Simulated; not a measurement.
# Si on a two-dimensional sheet of ZrS₂: a line through a two-coordinate scan, part 2 of 2

Aim: follow the energy of Si on a two-dimensional sheet of ZrS₂ (3 atoms of substrate and one adsorbate in a 1 × 1 cell) along one coordinate, height of Si4 above the plane of S3, with the other held at position of Si4 along the long diagonal of the hexagonal surface cell, from above S3 = 4.21 Å.

DFT PBE+D3(BJ), scalar-relativistic, plane waves, PAW. The steps go on from the part before.

**6. Why it ended so**

Nothing was computed: the input was turned down at the start. The line that matters: «invalid value for `kpoints.mp_grid.kspacing`: mutually exclusive with `grid` — set one or the other»

In the input, kpoints.mp_grid.kspacing is 0.3. No mesh follows from the k-point block as it stands.

What to do: delete kpoints.mp_grid.kspacing.

**7. Grid point (4.21 Å, 2.31 Å)**

input.yaml reads:

```yaml
crystal:
  lattice:
    - [3.6488371695, 0.0, 0.0]
    - [-1.8244185848, 3.159985683, 0.0]
    - [0.0, 0.0, 19.9171510574]
  atoms:
    - { symbol: S, position: [0.6666666667, 0.3333333333, 0.2008319357] }
    - { symbol: Zr, position: [0.0, 0.0, 0.2740640724] }
    - { symbol: S, position: [0.3333333333, 0.6666666667, 0.3472962091] }
    - { symbol: Si, position: [1.0, 0.0, 0.4632766519], spin: 2.0 }
basis:
  ecutwfc: 420
kpoints:
  mp_grid: { grid: [9, 9, 1] }
hamiltonian:
  xc: pbe
  pseudopotentials: { kind: paw, paw: { folder: soft_1 } }
  dispersion: d3bj
scf:
  occupations: { method: gaussian, width: 0.05 }
output:
  forces: true
  eigenvalues: true
  populations: true
  write_density: true
  write_potential: true
  elf: true
  volumetric_format: npy
magnetization:
  spin_polarized: true
efield:
  axis: 3
  dipole_correction: true
  ramp_width: 0.04
```

Command:

```console
> dft run input.yaml --threads 1 --pin off --max-ram 3072MiB --backend cpu --events-out ev --progress --plain --runs-dir out
```

Standard output, shortened:

```text
Warning: RAYON_NUM_THREADS=1 ignored (pool sized by the plan → 1); use --threads N
[...]
Pseudopotentials: kind: paw
Pseudopotential: S, paw, valence charge 6, recommended cutoff 420 eV (normal), <dir>
Pseudopotential: Zr, paw, valence charge 12, recommended cutoff 420 eV (normal), <dir>
Pseudopotential: Si, paw, valence charge 4, recommended cutoff 420 eV (normal), <dir>
Functional definition: PBE
[...]
Crystal: 4 atoms, lattice volume = 229.650 Å³
Basis set: ecut = 420 eV, 4399 PW (Γ), exchange–correlation on 50×50×270 points (8 copies of the dense FFT grid, shifted against one another)
Bands: 19, of which v1, the nominal top of the filled ones, is band 14 counted from 1 (13 counted from 0)
Symmetry: 6 space group operations
k-points: 12 of 81 (time reversal used)
[...]
Starting moments: Σ|m| = 2 μB on 1 of 4 sites
[...]
WARN: the starting moments were not kept: the SCF closed with an absolute magnetisation of 3.7e-5 μB, where they sum to 2 μB in size (1 site). That is at most 0.1 of that sum. Measured as dr2_m measures the in/out step, that magnetisation stands 1.3e-10 eV from none, at or under the [...]
Free energy (F): -6626.980820 eV
[...]
E sigma→0 (E₀):  -6626.979102 eV
Entropy (-TS):   -0.003435 eV (-0.859 meV/atom)
Fermi energy:    0.313599 eV
Dipole field:    D = 0.074875 V/Å  (p = 0.095025 e·Å, saw-weighted, corrected)
Work function:   Φ+ = 3.8330 eV   Φ− = 5.3243 eV
Levels:          The Fermi level and band energies are counted from a zero that moves with the ramp; work functions are not
[...]
--- Forces (eV/Å), atoms counted from 1 ---
  atom   1  S      0.00000000     0.00000000     0.05568821
  atom   2  Zr    -0.00000000     0.00000000    -0.52785031
  atom   3  S     -0.00000000    -0.00000000     1.01802032
  atom   4  Si     0.00000000     0.00000000    -0.54586009
[...]
--- Band table (eV; the first three rows and the last of 24) ---
  k-point 0 ↑: bands = ["-49.5474", "-27.6361", "-27.4818", "-27.4818", "-13.7960", "-12.4045", "-7.9276", "-4.7607", "-3.6849", "-3.6849", "-2.2600", "-1.1707", "-1.1707", "0.5901", "0.7902", "0.7902", "1.5971", "3.3355", "3.3355"]
[...]
--- Löwdin populations: 4 sites ---
  site symbol       q [e]    m [muB]
     0      S      6.2886    -0.0000
     1     Zr     11.3384    -0.0000
     2      S      6.2754    -0.0000
     3     Si      3.9333    -0.0000
  spilling = 0.005871 (of n_electrons = 28.000000)
```

Wall time 18 s (1 thread of Arm Neoverse V2, shared host); peak memory 0.44 GiB.

Read from this run: work function 3.83 eV (top face), 5.32 eV (bottom face); dipole along +c 0.095 e·Å per cell.

By site:

```csv
atom,Löwdin electrons
S1,6.29
Zr2,11.34
S3,6.28
Si4,3.93
```

The Löwdin counts miss 0.16 of the 28 electrons, which the atomic orbitals do not span, so they are no charges.

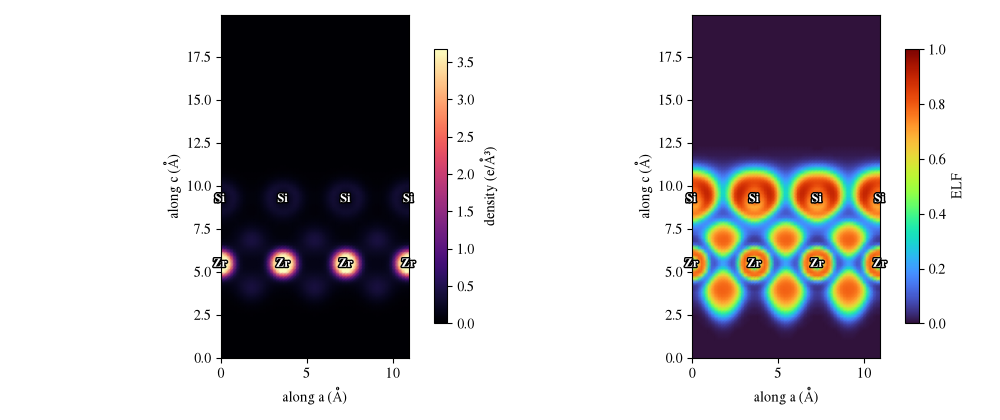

Density (left) and ELF (right) in a lattice plane of the grid's cell (edges 3.65 and 19.92 Å, at 0.000 of the third edge), which holds Zr and Si. Only atoms in the plane are labelled; the density scale stops at 3.67 e/Å³. Both are smooth fields of the valence electrons: close to the nuclei they are not physical.

Outside the cores ELF peaks at 0.91 beside S, off the lines to its neighbours, 1.0 Å from S; 0.91 beside Si, off the lines to its neighbours, 0.9 Å from Si; 0.87 in the shell around S, 0.8 Å from S.

**8. Point (4.21 Å, 2.71 Å)**

Edit input.yaml of step 7 so:

```diff
@@ -9,3 +9,3 @@
     - { symbol: S, position: [0.3333333333, 0.6666666667, 0.3472962091] }
-    - { symbol: Si, position: [1.0, 0.0, 0.4632766519], spin: 2.0 }
+    - { symbol: Si, position: [1.0, 0.0, 0.4833598455], spin: 2.0 }
 basis:
@@ -24,6 +24,2 @@
   populations: true
-  write_density: true
-  write_potential: true
-  elf: true
-  volumetric_format: npy
 magnetization:
```

Command:

```console
> dft run input.yaml --threads 1 --pin off --max-ram 3072MiB --backend cpu --events-out ev --progress --plain --runs-dir out
```

Standard output, shortened:

```text
Warning: RAYON_NUM_THREADS=1 ignored (pool sized by the plan → 1); use --threads N
[...]
Pseudopotentials: kind: paw
Pseudopotential: S, paw, valence charge 6, recommended cutoff 420 eV (normal), <dir>
Pseudopotential: Zr, paw, valence charge 12, recommended cutoff 420 eV (normal), <dir>
Pseudopotential: Si, paw, valence charge 4, recommended cutoff 420 eV (normal), <dir>
Functional definition: PBE
[...]
Crystal: 4 atoms, lattice volume = 229.650 Å³
Basis set: ecut = 420 eV, 4399 PW (Γ), exchange–correlation on 50×50×270 points (8 copies of the dense FFT grid, shifted against one another)
Bands: 19, of which v1, the nominal top of the filled ones, is band 14 counted from 1 (13 counted from 0)
Symmetry: 6 space group operations
k-points: 12 of 81 (time reversal used)
[...]
Starting moments: Σ|m| = 2 μB on 1 of 4 sites
[...]
Dipole field:    D = 0.060379 V/Å  (p = 0.076628 e·Å, saw-weighted, corrected)
Work function:   Φ+ = 4.1544 eV   Φ− = 5.3570 eV
Levels:          The Fermi level and band energies are counted from a zero that moves with the ramp; work functions are not
[...]
--- Forces (eV/Å), atoms counted from 1 ---
  atom   1  S      0.00000000     0.00000000     0.04888627
  atom   2  Zr     0.00000000     0.00000000    -0.39814458
  atom   3  S     -0.00000000    -0.00000000     0.68522410
  atom   4  Si     0.00000000     0.00000000    -0.33596981
[...]
--- Band table (eV; the first three rows and the last of 24) ---
  k-point 0 ↑: bands = ["-49.7076", "-27.7839", "-27.6361", "-27.6361", "-13.6077", "-12.3941", "-8.0025", "-4.8874", "-3.6578", "-3.6578", "-2.3376", "-1.1026", "-1.1026", "-0.1424", "0.7130", "0.7130", "1.6353", "3.2948", "3.2948"]
[...]
--- Löwdin populations: 4 sites ---
  site symbol       q [e]    m [muB]
     0      S      6.3018     0.0165
     1     Zr     11.2844     0.0783
     2      S      6.3299     0.0157
     3     Si      3.9309     0.4902
  spilling = 0.005462 (of n_electrons = 28.000000)
```

Wall time 20 s (1 thread of Arm Neoverse V2, shared host); peak memory 0.44 GiB.

This gives work function 4.15 eV (top face), 5.36 eV (bottom face); dipole along +c 0.077 e·Å per cell.

**9. Point (4.21 Å, 3.91 Å)**

Edit input.yaml of step 8 so:

```diff
@@ -9,3 +9,3 @@
     - { symbol: S, position: [0.3333333333, 0.6666666667, 0.3472962091] }
-    - { symbol: Si, position: [1.0, 0.0, 0.4833598455], spin: 2.0 }
+    - { symbol: Si, position: [1.0, 0.0, 0.5436094262], spin: 2.0 }
 basis:
```

Command:

```console
> dft run input.yaml --threads 1 --pin off --max-ram 3072MiB --backend cpu --events-out ev --progress --plain --runs-dir out
```

Standard output, shortened:

```text
Warning: RAYON_NUM_THREADS=1 ignored (pool sized by the plan → 1); use --threads N
[...]
Pseudopotentials: kind: paw
Pseudopotential: S, paw, valence charge 6, recommended cutoff 420 eV (normal), <dir>
Pseudopotential: Zr, paw, valence charge 12, recommended cutoff 420 eV (normal), <dir>
Pseudopotential: Si, paw, valence charge 4, recommended cutoff 420 eV (normal), <dir>
Functional definition: PBE
[...]
Crystal: 4 atoms, lattice volume = 229.650 Å³
Basis set: ecut = 420 eV, 4399 PW (Γ), exchange–correlation on 50×50×270 points (8 copies of the dense FFT grid, shifted against one another)
Bands: 19, of which v1, the nominal top of the filled ones, is band 14 counted from 1 (13 counted from 0)
Symmetry: 6 space group operations
k-points: 12 of 81 (time reversal used)
[...]
Starting moments: Σ|m| = 2 μB on 1 of 4 sites
[...]
Dipole field:    D = 0.036543 V/Å  (p = 0.046378 e·Å, saw-weighted, corrected)
Work function:   Φ+ = 4.6178 eV   Φ− = 5.3457 eV
Levels:          The Fermi level and band energies are counted from a zero that moves with the ramp; work functions are not
[...]
--- Forces (eV/Å), atoms counted from 1 ---
  atom   1  S      0.00000000     0.00000000     0.00927356
  atom   2  Zr     0.00000000     0.00000000    -0.06148352
  atom   3  S     -0.00000000    -0.00000000     0.16629319
  atom   4  Si     0.00000000     0.00000000    -0.11409860
[...]
--- Band table (eV; the first three rows and the last of 24) ---
  k-point 0 ↑: bands = ["-49.9095", "-27.9736", "-27.8205", "-27.8205", "-13.5365", "-12.3827", "-7.8531", "-4.8851", "-3.6957", "-3.6957", "-2.0993", "-1.0908", "-1.0908", "-0.8225", "0.6130", "0.6130", "1.5171", "3.3912", "3.3912"]
[...]
--- Löwdin populations: 4 sites ---
  site symbol       q [e]    m [muB]
     0      S      6.3213     0.0005
     1     Zr     11.2252     0.0076
     2      S      6.3459     0.0006
     3     Si      3.9607     0.2194
  spilling = 0.005243 (of n_electrons = 28.000000)
```

Wall time 27 s (1 thread of Arm Neoverse V2, shared host); peak memory 0.44 GiB.

From the log: work function 4.62 eV (top face), 5.35 eV (bottom face); dipole along +c 0.046 e·Å per cell.

**10. The line in numbers**

The summary covers parts 1 to 2.

```
height of Si4 above the plane of S3 (Å)  step  energy (eV)  slope (eV per Å)  band gap on the k-mesh (eV)  magnetic moment (μB per cell)  dipole moment (e·Å)
                                   1.17     3         0.20             −1.61                        0.119                           0.00                0.065
                                   1.74     4         0.00              0.28                        0.000                           0.00                0.091
                                   2.31     7         0.29              0.55                        0.000                           0.00                0.095
                                   2.71     8         0.48              0.34                        0.000                           0.61                0.077
                                   3.21     –         0.61              0.20                        0.000                           0.55                0.061
                                   3.91     9         0.72              0.11                        0.000                           0.23                0.046
```

Energies count from the lowest point of the line. Rows without a step come from runs not printed here or follow by symmetry. Slopes come from the forces (and the stress, where the cell changes), not from differences of energies.

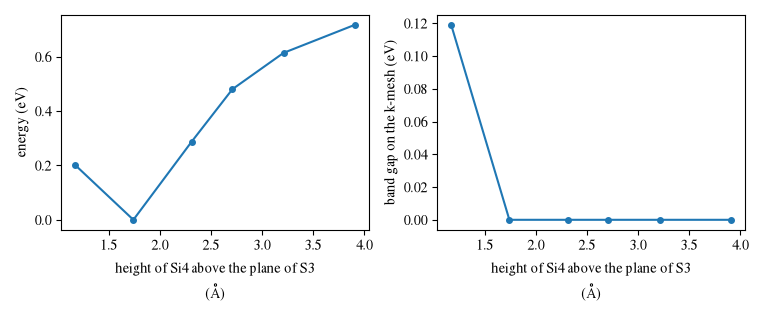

Energy and band gap on the k-mesh along the line.

```csv
run,outcome
"step 5, run with kspacing 0.3 (against step 4)",refused
```

In words: Of the points computed the energy is lowest at 1.74 Å. The highest point computed, at 3.91 Å, lies 0.72 eV above the lowest. The gap on the mesh reads zero on part of the line; semilocal functionals close small gaps early. This is one cut through a surface in two coordinates; the map's lowest point lies off it. The host is rigid and the atom is kept to this plane, so wells and barriers of the map are not those of diffusion. The gap on the mesh closes on part of the grid.
